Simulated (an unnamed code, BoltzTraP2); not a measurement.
# Strain and the band edges of MgS

Wanted: volume and shear deformation potentials of MgS, with elastic constants from the same runs. The cell was relaxed beforehand at this level; its volume lies 3.6 % under that of the starting entry.

Calculated with the unnamed code; DFT LDA, scalar-relativistic, plane waves, PAW.

**1. Starting point**

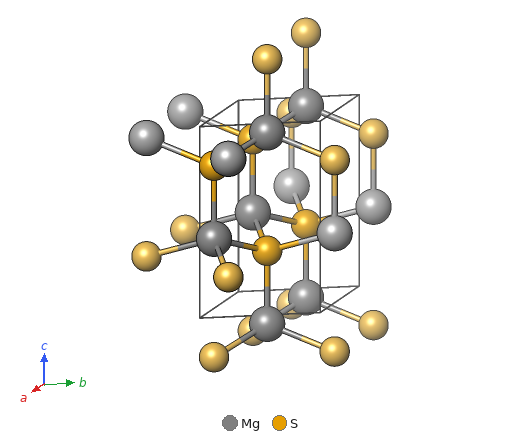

The cell as given, slightly off an axis (magnesium grey, sulfur orange). 2×1×1 cells are drawn. Some periodic images of atoms are drawn too.

**2. Tight relaxation**

The runs that follow take small differences, which need a base closer to rest than an ordinary relaxation gives.

File input.yaml:

```yaml
crystal:
  lattice:
    - [3.9852273247, 0.0, 0.0]
    - [-1.9926136624, 3.451308103, 0.0]
    - [0.0, 0.0, 6.3583701837]
  atoms:
    - { symbol: Mg, position: [0.6666666667, 0.3333333333, 0.4965855029] }
    - { symbol: Mg, position: [0.3333333333, 0.6666666667, 0.9965855029] }
    - { symbol: S, position: [0.3333333333, 0.6666666667, 0.3784134971] }
    - { symbol: S, position: [0.6666666667, 0.3333333333, 0.8784134971] }
kpoints:
  mp_grid: { grid: [6, 6, 4] }
hamiltonian:
  xc: lda
scf:
  occupations: { method: fixed }
output:
  forces: true
  stress: true
  eigenvalues: true
relax:
  adjacent_minimum: "off"
  f_tol: 0.001
  max_steps: 60
  cell: { stress_tol: 0.01 }
```

On the command line:

```sh
$ dft run input.yaml --threads 2 --pin off --max-ram 5120MiB --backend cpu --events-out ev --progress --plain --runs-dir out
```

Numbers of over 12 decimals in the logs are rounded to 6 here.

The log of the run:

```text
Engine: dft, aarch64-unknown-linux-gnu
Pseudopotentials: kind: paw
Pseudopotential: Mg, paw, valence charge 10, recommended cutoff 420 eV (normal), Mg.paw
Pseudopotential: S, paw, valence charge 6, recommended cutoff 420 eV (normal), S.paw
Functional definition: SPW92
  exchange = slater_x
  correlation = pw_c
Crystal: 4 atoms, lattice volume = 87.455 Å³
Basis set: ecut = 420 eV, 1725 PW (Γ)
[...]
cell:  # Å, volume = 87.4551 Å³
    - [3.984943, 2.886540629890149e-11, 0]
    - [-1.992471, 3.451062, 0]
    - [0, 0, 6.359317]
  atoms:
    - { symbol: Mg, position: [0.666667, 0.333333, 0.496578] }
    - { symbol: Mg, position: [0.333333, 0.666667, 0.996578] }
    - { symbol: S, position: [0.333333, 0.666667, 0.378421] }
    - { symbol: S, position: [0.666667, 0.333333, 0.878421] }
[key lines of the parts left out:]
SCF converged after 5 iterations
Free energy (F): -5548.044387 eV
Fermi energy:    3.349879 eV
P = ⅓ Tr σ = -0.0002 GPa (-0.002 kbar)
```

It took 6.9 s on 2 threads of Arm Neoverse V1, shared host; peak memory 0.35 GiB.

Little changed from the start: no atom moved by 0.005 Å and no cell edge by 0.1 %.

This step gave:

| Quantity | Value |
| --- | --- |
| free energy | -5548.0444 eV |
| pressure | -2.25e-4 GPa |
| energy per atom | -1387.0111 eV |
| volume per atom | 21.86 Å³ |
| VBM k | 0, 0, 0 |
| CBM k | 0, 0, 0 |
| gap on the ground-state mesh | 3.346 eV |
| direct gap on the ground-state mesh | 3.346 eV |

**3. Curvature at the band edges**

The curvature is taken from levels at small steps around each extremum, in 13 directions and at two step lengths.

File input.yaml:

```yaml
crystal:
  lattice:
    - [3.9849427083, 0.0, 0.0]
    - [-1.9924713542, 3.451061618, 0.0]
    - [0.0, 0.0, 6.3593168071]
  atoms:
    - { symbol: Mg, position: [0.6666666667, 0.3333333333, 0.49657772] }
    - { symbol: Mg, position: [0.3333333333, 0.6666666667, 0.99657772] }
    - { symbol: S, position: [0.3333333333, 0.6666666667, 0.37842128] }
    - { symbol: S, position: [0.6666666667, 0.3333333333, 0.87842128] }
kpoints:
  mp_grid: { grid: [6, 6, 4] }
hamiltonian:
  xc: lda
scf:
  occupations: { method: gaussian, width: 0.01 }
  n_extra_bands: 10
output:
  eigenvalues: true
  eigenstates:
    kpoints:
      - [0.0, 0.0, 0.0]
      - [0.005073787, -0.002536893, 0.0]
      - [0.0, 0.004394028, 0.0]
      - [0.0, 0.0, 0.008096934]
      - [0.003587709, 0.001313193, 0.0]
      - [0.003587709, -0.004900902, 0.0]
      - [0.003587709, -0.001793854, 0.005725397]
      - [0.003587709, -0.001793854, -0.005725397]
      [... 151 more points cut here ...]
checkpoint:
  read: start.run
  write: ck
  compress: false
  write_wavefunctions: false
  write_every: 100000
```

The log of the run:

```text
[...]
Crystal: 4 atoms, lattice volume = 87.455 Å³
Basis set: ecut = 420 eV, 1725 PW (Γ)
Bands: 26, of which v1, the nominal top of the filled ones, is band 16 counted from 1 (15 counted from 0)
Symmetry: 12 space group operations
[...]
k-points: 21 of 144 (time reversal used)
[...]
--- Band table (eV; the first three rows and the last of 21) ---
  k-point 0: bands = [... 12 lower, 2.7668, 3.2069, 3.2069, 3.3499, 6.6962, 7.9122, 10.7048, 10.7048, ... 6 higher]
  k-point 1: bands = [... 12 lower, 2.8274, 2.8274, 3.1385, 3.1385, 7.4093, 8.0656, 10.6618, 10.6618, ... 6 higher]
  k-point 2: bands = [... 12 lower, 2.9791, 2.9791, 2.9791, 2.9791, 8.1828, 8.1828, 10.8502, 10.8502, ... 6 higher]
  k-point 20: bands = [... 12 lower, 1.2207, 1.2207, 2.8049, 2.8049, 8.9958, 8.9958, 9.5627, 9.5627, ... 6 higher]
[key lines of the parts left out:]
SCF converged after 3 iterations
Free energy (F): -5548.044387 eV
Fermi energy:    5.023052 eV
```

The job ended after 15 s (2 threads; peak memory 0.4 GiB; 31 s of CPU time).

This step gave:

```yaml
gap: 3.346 eV
least_direct_gap_at_the_extrema: 3.346 eV
```

Principal masses from central differences at 0.008 and 0.03 1/Å; none where several bands meet, where no mass tensor could be fitted or where the gap at the point is too small for a parabola. Band extrema:

| band | point | k1 | k2 | k3 | valleys in the zone | degeneracy | E - E_VBM (eV) | direct gap there (eV) | m1 (m_e) | m2 (m_e) | m3 (m_e) | DOS mass of one valley (m_e) | conductivity mass (m_e) | non-parabolicity (1/eV) |
| --- | --- | --- | --- | --- | --- | --- | --- | --- | --- | --- | --- | --- | --- | --- |
| conduction | Γ | 0 | 0 | 0 | 1 | 1 | 3.346 | 3.346 | 0.244 | 0.253 | 0.253 | 0.25 | 0.25 | - |
| conduction | (0,-0.5,0.34) | 0 | -0.5 | 0.3412 | 6 | 1 | 4.221 | 4.903 | 0.354 | 0.39 | 0.979 | 0.513 | 0.468 | - |
| valence | Γ | 0 | 0 | 0 | 1 | 1 | 0 | 3.346 | 0.24 | 3.47 | 3.47 | 1.43 | 0.633 | - |

The refined gap is 3.346 eV, within a few meV of the value on the ground-state mesh.

**4. Strained cell: uniform, +0.5 %**

Uniform scaling of the cell gives the volume potentials and the stiffness against it.

The cell differs from the one that the last finished run ended in (a 3.985 → 4.005 Å, b 3.985 → 4.005 Å, c 6.359 → 6.391 Å).

File input.yaml:

```yaml
crystal:
  lattice:
    - [4.0048674218, 0.0, 0.0]
    - [-2.0024337109, 3.4683169261, 0.0]
    - [0.0, 0.0, 6.3911133911]
  atoms:
    - { symbol: Mg, position: [0.6666666667, 0.3333333333, 0.49657772] }
    - { symbol: Mg, position: [0.3333333333, 0.6666666667, 0.99657772] }
    - { symbol: S, position: [0.3333333333, 0.6666666667, 0.37842128] }
    - { symbol: S, position: [0.6666666667, 0.3333333333, 0.87842128] }
kpoints:
  mp_grid: { grid: [6, 6, 4] }
hamiltonian:
  xc: lda
scf:
  occupations: { method: gaussian, width: 0.01 }
  n_extra_bands: 7
output:
  forces: true
  stress: true
  eigenvalues: true
  eigenstates: { kpoints: [[0.0, 0.0, 0.0], [0.0, 0.0, 0.0]] }
  write_potential: true
  volumetric_format: npy
relax:
  adjacent_minimum: "off"
  f_tol: 0.002
  max_steps: 30
```

The log of the run:

```text
[...]
--- Relaxed structure (2 steps of the walk, 2 accepted, 0 SCFs on fresh bases) ---
  F+E_penalty+E_count = -5548.04066516 eV   max|allowed force component| = 1.950e-3 eV/Å
  atoms:
    - { symbol: Mg, position: [0.666667, 0.333333, 0.496600] }
    - { symbol: Mg, position: [0.333333, 0.666667, 0.996600] }
    - { symbol: S, position: [0.333333, 0.666667, 0.378399] }
    - { symbol: S, position: [0.666667, 0.333333, 0.878399] }
[key lines of the parts left out:]
SCF converged after 3 iterations
Free energy (F): -5548.040665 eV
Fermi energy:    4.854913 eV
P = ⅓ Tr σ = -0.8929 GPa (-8.929 kbar)
```

Run time: 4.7 s. Hardware: 2 threads; peak memory 0.35 GiB.

Hardly anything moved in the relaxation; the energy changed by under 0.2 meV an atom.

From the run's Fermi level; bands 1 to 16 are filled. Levels at the listed points:

| k1 | k2 | k3 | band 14 (eV) | band 15 (eV) | band 16 (eV) | band 17 (eV) | band 18 (eV) | band 19 (eV) |
| --- | --- | --- | --- | --- | --- | --- | --- | --- |
| 0 | 0 | 0 | -1.776 | -1.776 | -1.636 | 1.636 | 2.879 | 5.692 |
| 0 | 0 | 0 | -1.776 | -1.776 | -1.636 | 1.636 | 2.879 | 5.692 |

The pressure is -0.89 GPa.

**5. Strained cell: uniform, -0.5 %**

The same strain reversed: the difference of the two runs gives the linear term.

The cell differs from the one that the last finished run ended in (a 4.005 → 3.965 Å, b 4.005 → 3.965 Å, c 6.391 → 6.328 Å).

Changes to input.yaml since step 4:

```diff
@@ -2,5 +2,5 @@
   lattice:
-    - [4.0048674218, 0.0, 0.0]
-    - [-2.0024337109, 3.4683169261, 0.0]
-    - [0.0, 0.0, 6.3911133911]
+    - [3.9650179947, 0.0, 0.0]
+    - [-1.9825089974, 3.4338063099, 0.0]
+    - [0.0, 0.0, 6.3275202231]
   atoms:
```

The log of the run:

```text
[...]
Crystal: 4 atoms, lattice volume = 86.150 Å³
Basis set: ecut = 420 eV, 1725 PW (Γ)
Bands: 23, of which v1, the nominal top of the filled ones, is band 16 counted from 1 (15 counted from 0)
Symmetry: 12 space group operations
[...]
k-points: 21 of 144 (time reversal used)
[...]
--- Relaxed structure (3 steps of the walk, 3 accepted, 0 SCFs on fresh bases) ---
  F+E_penalty+E_count = -5548.04055311 eV   max|allowed force component| = 8.821e-7 eV/Å
  atoms:
    - { symbol: Mg, position: [0.666667, 0.333333, 0.496526] }
    - { symbol: Mg, position: [0.333333, 0.666667, 0.996526] }
    - { symbol: S, position: [0.333333, 0.666667, 0.378473] }
    - { symbol: S, position: [0.666667, 0.333333, 0.878473] }
[key lines of the parts left out:]
SCF converged after 3 iterations
Free energy (F): -5548.040553 eV
Fermi energy:    5.194989 eV
P = ⅓ Tr σ = 0.9530 GPa (9.530 kbar)
```

Elapsed: 6 s, on 2 threads; peak memory 0.35 GiB; 12 s of CPU time.

No atom moved by 0.005 Å in the relaxation.

From the run's Fermi level; bands 1 to 16 are filled. Levels at the listed points:

| k1 | k2 | k3 | band 14 (eV) | band 15 (eV) | band 16 (eV) | band 17 (eV) | band 18 (eV) | band 19 (eV) |
| --- | --- | --- | --- | --- | --- | --- | --- | --- |
| 0 | 0 | 0 | -1.858 | -1.858 | -1.711 | 1.711 | 2.899 | 5.669 |
| 0 | 0 | 0 | -1.858 | -1.858 | -1.711 | 1.711 | 2.899 | 5.669 |

The pressure is 0.95 GPa.

**6. Strained cell: along x, +0.5 %**

A stretch along x gives the potentials and stresses for that axis.

The cell differs from the one that the last finished run ended in (a 3.965 → 4.005 Å, b 3.965 → 3.990 Å, c 6.328 → 6.359 Å).

Changes to input.yaml since step 5:

```diff
@@ -2,5 +2,5 @@
   lattice:
-    - [3.9650179947, 0.0, 0.0]
-    - [-1.9825089974, 3.4338063099, 0.0]
-    - [0.0, 0.0, 6.3275202231]
+    - [4.0048674218, 0.0, 0.0]
+    - [-2.0024337109, 3.451061618, 0.0]
+    - [0.0, 0.0, 6.3593168071]
   atoms:
```

The log of the run:

```text
[...]
Crystal: 4 atoms, lattice volume = 87.892 Å³
Basis set: ecut = 420 eV, 1733 PW (Γ)
Bands: 23, of which v1, the nominal top of the filled ones, is band 16 counted from 1 (15 counted from 0)
Symmetry: 4 space group operations
[...]
k-points: 39 of 144 (time reversal used)
[...]
--- Relaxed structure (3 steps of the walk, 3 accepted, 0 SCFs on fresh bases) ---
  F+E_penalty+E_count = -5548.04378185 eV   max|allowed force component| = 6.451e-4 eV/Å
  atoms:
    - { symbol: Mg, position: [0.666768, 0.333537, 0.496304] }
    - { symbol: Mg, position: [0.333232, 0.666463, 0.996304] }
    - { symbol: S, position: [0.332703, 0.665407, 0.378695] }
    - { symbol: S, position: [0.667297, 0.334593, 0.878695] }
[key lines of the parts left out:]
SCF converged after 4 iterations
Free energy (F): -5548.043782 eV
Fermi energy:    4.972204 eV
P = ⅓ Tr σ = -0.3122 GPa (-3.122 kbar)
```

The job ended after 11 s (2 threads; peak memory 0.38 GiB; 22 s of CPU time).

No atom moved by 0.005 Å in the relaxation.

From the run's Fermi level; bands 1 to 16 are filled. Levels at the listed points:

| k1 | k2 | k3 | band 14 (eV) | band 15 (eV) | band 16 (eV) | band 17 (eV) | band 18 (eV) | band 19 (eV) |
| --- | --- | --- | --- | --- | --- | --- | --- | --- |
| 0 | 0 | 0 | -1.822 | -1.802 | -1.656 | 1.656 | 2.867 | 5.639 |
| 0 | 0 | 0 | -1.822 | -1.802 | -1.656 | 1.656 | 2.867 | 5.639 |

**7. Strained cell: along x, -0.5 %**

The opposite sign, so that central differences cancel the even orders.

The cell differs from the one that the last finished run ended in (a 4.005 → 3.965 Å, b 3.990 → 3.980 Å, γ 120.1 → 119.9°).

Changes to input.yaml since step 6:

```diff
@@ -2,4 +2,4 @@
   lattice:
-    - [4.0048674218, 0.0, 0.0]
-    - [-2.0024337109, 3.451061618, 0.0]
+    - [3.9650179947, 0.0, 0.0]
+    - [-1.9825089974, 3.451061618, 0.0]
     - [0.0, 0.0, 6.3593168071]
```

The log of the run:

```text
[...]
Crystal: 4 atoms, lattice volume = 87.018 Å³
Basis set: ecut = 420 eV, 1725 PW (Γ)
Bands: 23, of which v1, the nominal top of the filled ones, is band 16 counted from 1 (15 counted from 0)
Symmetry: 4 space group operations
[...]
k-points: 39 of 144 (time reversal used)
[...]
--- Relaxed structure (4 steps of the walk, 4 accepted, 0 SCFs on fresh bases) ---
  F+E_penalty+E_count = -5548.04377544 eV   max|allowed force component| = 1.404e-4 eV/Å
  atoms:
    - { symbol: Mg, position: [0.666616, 0.333233, 0.496854] }
    - { symbol: Mg, position: [0.333384, 0.666767, 0.996854] }
    - { symbol: S, position: [0.334013, 0.668026, 0.378145] }
    - { symbol: S, position: [0.665987, 0.331974, 0.878145] }
[key lines of the parts left out:]
SCF converged after 4 iterations
Free energy (F): -5548.043775 eV
Fermi energy:    5.074147 eV
P = ⅓ Tr σ = 0.3177 GPa (3.177 kbar)
```

Run time: 14 s. Hardware: 2 threads; peak memory 0.38 GiB; 28 s of CPU time.

Step by step:

| step | energy less that of the first step (eV) | largest force component (eV/Å) |
| --- | --- | --- |
| 1 | 0.0000 | 0.0339 |
| 2 | -0.0002 | 0.0172 |
| 3 | -0.0002 | 0.0022 |
| 4 | -0.0002 | 0.0001 |

Forces are held to the 4 operations that the run works with; a distortion that breaks them can't arise in this run.

Final coordinates:

```xyz
4
Lattice="3.9650 0.0000 0.0000 -1.9825 3.4511 0.0000 0.0000 0.0000 6.3593" Properties=species:S:1:pos:R:3 pbc="T T T"
Mg    1.9825    1.1500    3.1597
Mg    0.0000    2.3011    6.3393
S     0.0000    2.3054    2.4047
S     1.9825    1.1457    5.5844
```

From the run's Fermi level; bands 1 to 16 are filled. Levels at the listed points:

| k1 | k2 | k3 | band 14 (eV) | band 15 (eV) | band 16 (eV) | band 17 (eV) | band 18 (eV) | band 19 (eV) |
| --- | --- | --- | --- | --- | --- | --- | --- | --- |
| 0 | 0 | 0 | -1.83 | -1.81 | -1.691 | 1.691 | 2.911 | 5.665 |
| 0 | 0 | 0 | -1.83 | -1.81 | -1.691 | 1.691 | 2.911 | 5.665 |

(Part 1 of 2 ends here.)

[Launcher and loader lines and one remark on files are left out of these logs.]

[Logs are printed without paths, hosts, clocks, repeated set-up lines and the standing remarks that a program may print on its own settings, such as how far it seeks lower states.]

[Hosts, paths, dates, database ids (printed as entryN), source tags and the programs' standing remarks are cut or masked in the printed files.]
